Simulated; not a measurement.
## MgO (Fm-3m): V_O-V_O (F2 centre), q = 0

Aim: the structure, spin and electronic states of V_O-V_O (F2 centre) in MgO (Fm-3m) with charge 0. The model is a cell of 64 host atoms with 2 O taken out.

Main program and level: unnamed code; plane-wave PAW DFT, PBE; relaxation and single points of a defect supercell.

## Step 1: Starting point

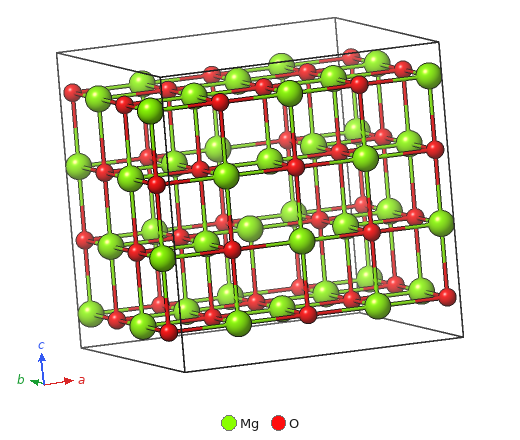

The starting structure, seen from a free direction (magnesium green, oxygen red). Some periodic images of atoms are drawn too.

The cell holds 62 atoms: 32 Mg and 30 O. Its edges and angles: a = 8.507 Å, b = 8.507 Å, c = 8.507 Å, α = 90.0°, β = 90.0°, γ = 90.0°. It derives from MgO (space group Fm-3m). Nearest the centre at fractional (0.250, 0.375, 0.375): Mg18 at 1.50 Å, Mg11 at 1.50 Å, O20 at 2.60 Å, O51 at 2.60 Å, Mg32 at 2.60 Å, Mg24 at 2.60 Å, O13 at 2.60 Å, Mg2 at 2.60 Å.

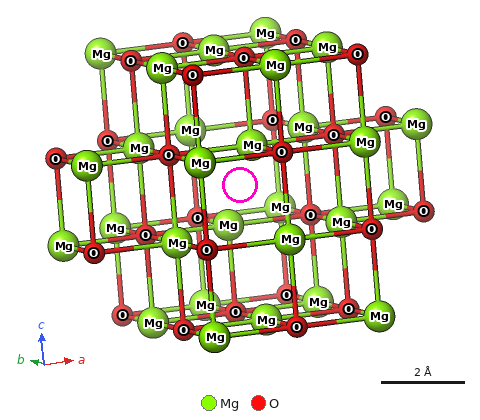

The atoms within 5 Å of the centre. A ring marks the centre wherever it is empty.

Structure file:

```xyz
62
Lattice="8.5074 0.0000 0.0000 0.0000 8.5074 0.0000 0.0000 0.0000 8.5074" Properties=species:S:1:pos:R:3 pbc="T T T"
Mg    0.0000    0.0000    0.0000
Mg    0.0000    2.1268    2.1268
Mg    2.1268    0.0000    2.1268
Mg    2.1268    2.1268    0.0000
O     0.0000    0.0000    2.1268
O     0.0000    2.1268    0.0000
O     2.1268    0.0000    0.0000
Mg    0.0000    0.0000    4.2537
Mg    0.0000    2.1268    6.3805
Mg    2.1268    0.0000    6.3805
Mg    2.1268    2.1268    4.2537
O     0.0000    0.0000    6.3805
O     0.0000    2.1268    4.2537
O     2.1268    0.0000    4.2537
O     2.1268    2.1268    6.3805
Mg    0.0000    4.2537    0.0000
Mg    0.0000    6.3805    2.1268
Mg    2.1268    4.2537    2.1268
Mg    2.1268    6.3805    0.0000
O     0.0000    4.2537    2.1268
O     0.0000    6.3805    0.0000
O     2.1268    4.2537    0.0000
O     2.1268    6.3805    2.1268
Mg    0.0000    4.2537    4.2537
Mg    0.0000    6.3805    6.3805
Mg    2.1268    4.2537    6.3805
Mg    2.1268    6.3805    4.2537
O     0.0000    4.2537    6.3805
O     0.0000    6.3805    4.2537
O     2.1268    6.3805    6.3805
Mg    4.2537    0.0000    0.0000
Mg    4.2537    2.1268    2.1268
Mg    6.3805    0.0000    2.1268
Mg    6.3805    2.1268    0.0000
O     4.2537    0.0000    2.1268
O     4.2537    2.1268    0.0000
O     6.3805    0.0000    0.0000
O     6.3805    2.1268    2.1268
Mg    4.2537    0.0000    4.2537
Mg    4.2537    2.1268    6.3805
Mg    6.3805    0.0000    6.3805
Mg    6.3805    2.1268    4.2537
O     4.2537    0.0000    6.3805
O     4.2537    2.1268    4.2537
O     6.3805    0.0000    4.2537
O     6.3805    2.1268    6.3805
Mg    4.2537    4.2537    0.0000
Mg    4.2537    6.3805    2.1268
Mg    6.3805    4.2537    2.1268
Mg    6.3805    6.3805    0.0000
O     4.2537    4.2537    2.1268
O     4.2537    6.3805    0.0000
O     6.3805    4.2537    0.0000
O     6.3805    6.3805    2.1268
Mg    4.2537    4.2537    4.2537
Mg    4.2537    6.3805    6.3805
Mg    6.3805    4.2537    6.3805
Mg    6.3805    6.3805    4.2537
O     4.2537    4.2537    6.3805
O     4.2537    6.3805    4.2537
O     6.3805    4.2537    4.2537
O     6.3805    6.3805    6.3805
```

The host's dielectric constants go in as inputs: 3.24 for the electrons alone, 11.19 with the ions, computed on the host (DFPT, PBE).

The cell's shortest repeat is 8.5 Å.

## Step 2: Geometry, PBE

Random displacements of about 0.05 Å break the site symmetry at the start, so that the relaxation can reach a distorted minimum if there is one. Forces are taken at the zone centre alone.

q0.relax_smeared/input.yaml

```yaml
crystal:
  lattice:
    - [4.25369418, 0.0, 0.0]
    - [0.0, 4.25369418, 0.0]
    - [0.0, 0.0, 4.25369418]
  atoms:
    - { symbol: Mg, position: [0.0, 0.0, 0.0] }
    - { symbol: Mg, position: [0.0, 0.5, 0.5] }
    - { symbol: Mg, position: [0.5, 0.0, 0.5] }
    - { symbol: Mg, position: [0.5, 0.5, 0.0] }
    - { symbol: O, position: [0.0, 0.0, 0.5] }
    - { symbol: O, position: [0.0, 0.5, 0.0] }
    - { symbol: O, position: [0.5, 0.0, 0.0] }
    - { symbol: O, position: [0.5, 0.5, 0.5] }
  supercell: [2, 2, 2]
  defects: [{ vacancy: 30 }, { vacancy: 7 }]
basis:
  ecutwfc: 420
  xc_grid: 2
hamiltonian:
  xc: pbe
kpoints:
  mp_grid: { grid: [1, 1, 1] }
scf:
  occupations: { method: fermi_dirac, width: 0.01 }
  max_iter: 80
output:
  forces: true
  charged_corrections:
    epsilon: 3.24
    static_epsilon: 11.19
    defect_position: [0.25, 0.375, 0.375]
relax:
  f_tol: 0.01
  max_steps: 80
  random_displacement: { amplitude: 0.05, seed: 973 }
checkpoint:
  write: "../q0.relax_smeared.run"
  compress: false
  write_wavefunctions: true
  write_every: 100000
```

Run with:

```bash
$ dft run input.yaml --threads 4 --pin off --max-ram 9420MiB --backend cpu --events-out ev --progress --plain --runs-dir out
```

Numbers of over 12 decimals in the logs are rounded to 6 here.

What it wrote:

```text
[... repeated set-up lines and file paths are left out, and long positions are rounded to six places ...]
Engine: dft, aarch64-unknown-linux-gnu
Pseudopotentials: kind: paw
Pseudopotential: Mg, paw, valence charge 10, recommended cutoff 420 eV (normal), Mg.paw
Pseudopotential: O, paw, valence charge 6, recommended cutoff 420 eV (normal), O.paw
Functional definition: PBE
  parameter kappa = 0.804
  parameter beta = 0.066725
  exchange = pbe_x(kappa = kappa, mu = beta*pi^2/3)
  correlation = pbe_c(beta = beta)
Crystal: 62 atoms, lattice volume = 615.728 Å³
Basis set: ecut = 420 eV, 12053 PW (Γ), exchange–correlation on 120×120×120 points (8 copies of the dense FFT grid, shifted against one another)
Bands: 312, of which v1, the nominal top of the filled ones, is band 250 counted from 1 (249 counted from 0)
Symmetry: 1 space group operations
k-points: 1
Non-local potential: Mg, projectors of the file, l = 0: 3, l = 1: 2, l = 2: 1
Non-local potential: O, projectors of the file, l = 0: 2, l = 1: 2, l = 2: 1
PAW form: soft (Blöchl's): semilocal exchange-correlation on the pseudo side does not see the compensation charge
PAW one-centre angular grid: Mg, 110 points (default); XC on 64 Gauss nodes
PAW one-centre angular grid: O, 110 points (default); XC on 64 Gauss nodes
Initial density: superposition of atomic densities (neutral atoms: chi_scale 0, normalization atom), corrected by the library's trained network
Initial wavefunctions: pseudopotential atomic-orbital guess
Functional: x = pbe(κ = 0.804, μ = 0.219515), c = pbe(β = 0.066725)
SCF iter   1: F=—  HF=-78668.434447 eV  |F-HF|=—  |Δ(HF+E_count)|=         —  Δρ=3.16e-3  dr2=9.95e-2  ethr=1.77e-3  ⟨swp⟩=6.0  Hψ=1202  notcnv=0  defer=24
preconditioner: auto → Resta (q_TF=auto, 2.635 Å⁻¹)  ε∞=3.4  [insulator: Δε(μ)=2.187 eV  Ē_g=15.194 eV  σ=0.010 eV  W_gap=1.00  n_scr=178 (ndim 8)  ℏωp=23.4 eV  f_vac=0.000  D(μ)=0.00/eV (n_scr^D=0)  ε∞_Penn≈3.4]
SCF iter   2: F=—  HF=-78668.405962 eV  |F-HF|=—  |Δ(HF+E_count)|=   2.85e-2  Δρ=1.57e-3  dr2=3.17e-2  ethr=1.99e-5  ⟨swp⟩=2.0  Hψ=486  notcnv=0  defer=57
SCF iter   3: F=—  HF=-78668.396511 eV  |F-HF|=—  |Δ(HF+E_count)|=   9.45e-3  Δρ=3.34e-4  dr2=1.09e-3  ethr=6.35e-6  ⟨swp⟩=3.0  Hψ=349  notcnv=0  defer=57
SCF iter   4: F=—  HF=-78668.389025 eV  |F-HF|=—  |Δ(HF+E_count)|=   7.49e-3  Δρ=8.86e-5  dr2=5.80e-5  ethr=2.17e-7  ⟨swp⟩=2.0  Hψ=478  notcnv=0  defer=57
SCF iter   5: F=—  HF=-78668.389018 eV  |F-HF|=—  |Δ(HF+E_count)|=   6.76e-6  Δρ=2.29e-5  dr2=4.47e-6  ethr=1.16e-8  ⟨swp⟩=2.0  Hψ=348  notcnv=0  defer=57
SCF iter   6: F=-78668.389018 eV  HF=-78668.389018 eV  |F-HF|=1.35e-7  |Δ(HF+E_count)|=   4.86e-7  Δρ=6.46e-6  dr2=2.81e-7  ethr=5.00e-10  ⟨swp⟩=4.0  Hψ=817  notcnv=0
SCF 1 converged in 6 iterations: F = -78668.389018 eV  dr2 = 2.81e-7
  greatest PAW one-centre occupation: 1.000 electrons in one spin orbital (limit 2), on the Mg atom at site 18 (counted from 0), in its partial waves of l = 0
relax step   1: F+E_penalty+E_count = -78668.38901783 eV  Δ(F+E_penalty+E_count) = +0.000e0 eV  max|allowed force component| = 8.428e-1 eV/Å  Δτ_max = 0.0000 Å  (6 SCF iters, dr2 threshold 2.50e-6 eV, accepted)
[... the SCF cycles and remarks between the steps are left out from here to the last step ...]
relax step   2: F+E_penalty+E_count = -78668.95903825 eV  Δ(F+E_penalty+E_count) = -5.700e-1 eV  max|allowed force component| = 4.770e-1 eV/Å  Δτ_max = 0.0600 Å  (6 SCF iters, dr2 threshold 4.44e-5 eV, accepted)
relax step   3: F+E_penalty+E_count = -78669.22105356 eV  Δ(F+E_penalty+E_count) = -2.620e-1 eV  max|allowed force component| = 1.569e-2 eV/Å  Δτ_max = 0.0533 Å  (6 SCF iters, dr2 threshold 1.42e-5 eV, accepted)
relax step   4: F+E_penalty+E_count = -78669.22105361 eV  Δ(F+E_penalty+E_count) = -4.660e-8 eV  max|allowed force component| = 1.570e-2 eV/Å  Δτ_max = 0.0000 Å  (6 SCF iters, accepted)
SCF iter   1: F=—  HF=-78669.233561 eV  |F-HF|=—  |Δ(HF+E_count)|=         —  Δρ=2.06e-4  dr2=1.88e-4  ethr=4.63e-7  ⟨swp⟩=6.0  Hψ=735  notcnv=0  defer=57
SCF iter   2: F=—  HF=-78669.233550 eV  |F-HF|=—  |Δ(HF+E_count)|=   1.13e-5  Δρ=1.12e-4  dr2=5.76e-5  ethr=3.76e-8  ⟨swp⟩=2.0  Hψ=360  notcnv=0  defer=57
SCF iter   3: F=—  HF=-78669.221349 eV  |F-HF|=—  |Δ(HF+E_count)|=   1.22e-2  Δρ=2.93e-5  dr2=1.73e-6  ethr=1.15e-8  ⟨swp⟩=2.0  Hψ=505  notcnv=0  defer=57
SCF iter   4: F=—  HF=-78669.221350 eV  |F-HF|=—  |Δ(HF+E_count)|=   1.54e-6  Δρ=7.49e-6  dr2=1.43e-7  ethr=3.45e-10  ⟨swp⟩=2.0  Hψ=505  notcnv=0  defer=57
iter 5 did not close the SCF: its close was put off for the readings that it lacked (scf_convergence_deferred on its scf_iter line)
SCF iter   5: F=-78669.221351 eV  HF=-78669.221351 eV  |F-HF|=3.35e-10  |Δ(HF+E_count)|=   1.96e-7  Δρ=1.47e-6  dr2=1.31e-8  ethr=2.87e-11  ⟨swp⟩=2.0  Hψ=497  notcnv=0  defer=57
SCF iter   6: F=-78669.221351 eV  HF=-78669.221351 eV  |F-HF|=5.97e-10  |Δ(HF+E_count)|=   2.95e-9  Δρ=6.27e-7  dr2=1.63e-9  ethr=2.61e-12  ⟨swp⟩=2.0  Hψ=792  notcnv=0
SCF 5 converged in 6 iterations: F = -78669.221351 eV  dr2 = 1.63e-9
relax step   5: F+E_penalty+E_count = -78669.22135062 eV  Δ(F+E_penalty+E_count) = -2.970e-4 eV  max|allowed force component| = 1.076e-3 eV/Å  Δτ_max = 0.0022 Å  (6 SCF iters, accepted)
NSCF: frozen V_eff on 1 k-points
the band table was solved once a step of the walk had ended and its energy, with any forces and stress, was formed, with the checks that follow a solve (1123 applications of the Hamiltonian). They found nothing against the state; [...]
SCF converged after 6 iterations
Free energy (F): -78669.221351 eV
Harris-Foulkes:  -78669.221351 eV  (|F-HF|=5.97e-10)
Internal energy: -78669.221351 eV  (E = F + TS)
E sigma→0 (E₀):  -78669.221351 eV
Fermi energy:    11.491390 eV
--- Per-component energies (eV) ---
  E_band       = -9687.223833
  E_kinetic    = 7804.800767
  E_local      = -52569.661608  (includes V_loc(G=0)·N_el)
  E_nonlocal   = 4474.260246
  E_hartree    = 18327.500305
  E_xc         = -3209.468093
  E_vxc        = -4112.936998  (∫ρ·V_xc dr)
  E_paw        = -14088.327513  (= ΣΔE_a)
  E_vpaw       = -1938.761805  (= ΣTr[D̂ρ^β])
  E_aug_tail   = 0.074130  (compensation charges beyond the density's cutoff)
  E_ewald      = -39408.399584
  E_smearing   = -0.000000  (= −TS)
  E_closure    = 0.000000  (closes the sum)
  Σ components = -78669.221351   (vs F -78669.221351, Δ=0.00e0)
--- Forces (eV/Å), atoms counted from 1 ---
  atom   1  Mg     0.00002640     0.00006753     0.00008471
  atom   2  Mg     0.00072923    -0.00002847     0.00040767
  [... 8 atoms left out ...]
  atom  11  Mg     0.00008793     0.00079123    -0.00085376
  [... 1 atom left out ...]
  atom  13  O      0.00011185    -0.00031535     0.00047589
  [... 4 atoms left out ...]
  atom  18  Mg     0.00020087    -0.00044209     0.00096819
  [... 1 atom left out ...]
  atom  20  O     -0.00054291     0.00015439    -0.00057952
  [... 3 atoms left out ...]
  atom  24  Mg     0.00027575    -0.00003450    -0.00006868
  [... 7 atoms left out ...]
  atom  32  Mg    -0.00031197     0.00000016     0.00065369
  [... 11 atoms left out ...]
  atom  44  O      0.00047065     0.00001339     0.00069390
  [... 6 atoms left out ...]
  atom  51  O     -0.00018880    -0.00000420     0.00027013
  [... 3 atoms left out ...]
  atom  55  Mg    -0.00030942    -0.00017750    -0.00030066
  [... 7 atoms left out ...]
  max |Σ_I F_I| component: 3.55e-4 eV/Å
--- Band table (eV) ---
  k-point 0: bands = ["-64.9292", "-64.9282", "-64.9026", "-64.9024", [... 304 left out ...] "19.2912", "19.3271", "19.3517", "19.3617"]
--- Relaxed structure (5 steps of the walk, 5 accepted, 0 SCFs on fresh bases) ---
  F+E_penalty+E_count = -78669.22135062 eV   max|allowed force component| = 1.076e-3 eV/Å
  atoms:
    - { symbol: Mg, position: [-0.000265, -0.000519, 0.000412] }
    - { symbol: Mg, position: [-0.001894, 0.249385, 0.250306] }
    [... 8 atoms left out ...]
    - { symbol: Mg, position: [0.249801, 0.247342, 0.502633] }
    [... 1 atom left out ...]
    - { symbol: O, position: [-0.000708, 0.249256, 0.500715] }
    [... 4 atoms left out ...]
    - { symbol: Mg, position: [0.249804, 0.501701, 0.248262] }
    [... 1 atom left out ...]
    - { symbol: O, position: [-0.000698, 0.499793, 0.250184] }
    [... 3 atoms left out ...]
    - { symbol: Mg, position: [-0.001886, 0.499661, 0.500588] }
    [... 7 atoms left out ...]
    - { symbol: Mg, position: [0.501493, 0.249386, 0.250302] }
    [... 11 atoms left out ...]
    - { symbol: O, position: [0.500307, 0.249255, 0.500711] }
    [... 6 atoms left out ...]
    - { symbol: O, position: [0.500320, 0.499796, 0.250173] }
    [... 3 atoms left out ...]
    - { symbol: Mg, position: [0.501493, 0.499662, 0.500586] }
    [... 7 atoms left out ...]
```

Wall time 20 s (4 threads of Arm Neoverse V1, shared host); peak memory 0.88 GiB; 73 s of CPU time.

The steps of the relaxation:

```csv
step,energy less that of the first step (eV),largest force component (eV/Å)
1,0.0000,0.8428
2,-0.5700,0.4770
3,-0.8320,0.0157
4,-0.8320,0.0157
5,-0.8323,0.0011
```

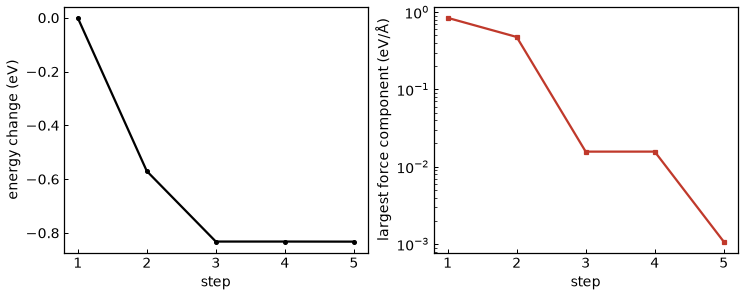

Energy and largest force along the relaxation.

The atoms that moved most (Å, from the sites as typed, ahead of the random displacement, the mean shift of all atoms taken out):

```csv
atom,dx,dy,dz,length
Mg11,0.000,-0.019,0.019,0.026
Mg18,0.000,0.019,-0.019,0.026
Mg3,0.000,-0.013,-0.006,0.015
Mg26,0.000,0.006,0.013,0.015
Mg27,0.000,0.013,0.006,0.015
Mg4,0.000,-0.006,-0.013,0.015
Mg2,-0.014,-0.001,-0.001,0.015
Mg32,0.014,-0.001,-0.001,0.014
```

The largest force component ends at 0.0011 eV/Å, within the tolerance of 0.01 eV/Å. The energy fell by 0.83 eV, counted from the randomly displaced start.

The atoms nearest to the centre after the run:

```csv
atom,distance (Å)
Mg18,1.525
Mg11,1.536
O51,2.606
O20,2.608
O44,2.612
O13,2.615
Mg55,2.616
Mg32,2.616
Mg24,2.619
Mg2,2.619
```

(Part 1 of 2 ends here.)

[Logs are printed without paths, hosts, clocks, repeated set-up lines and the standing remarks that a program may print on its own settings, such as how far it seeks lower states.]

[Hosts, paths, dates, database ids (printed as entryN), source tags and the programs' standing remarks are cut or masked in the printed files.]

[A defect's name tells the site on which it was built; relaxed atoms can leave that site.]

[For some hosts the program warned that the k-mesh of the response run may be too coarse for force constants and the static dielectric constant; such warnings are not shown here.]
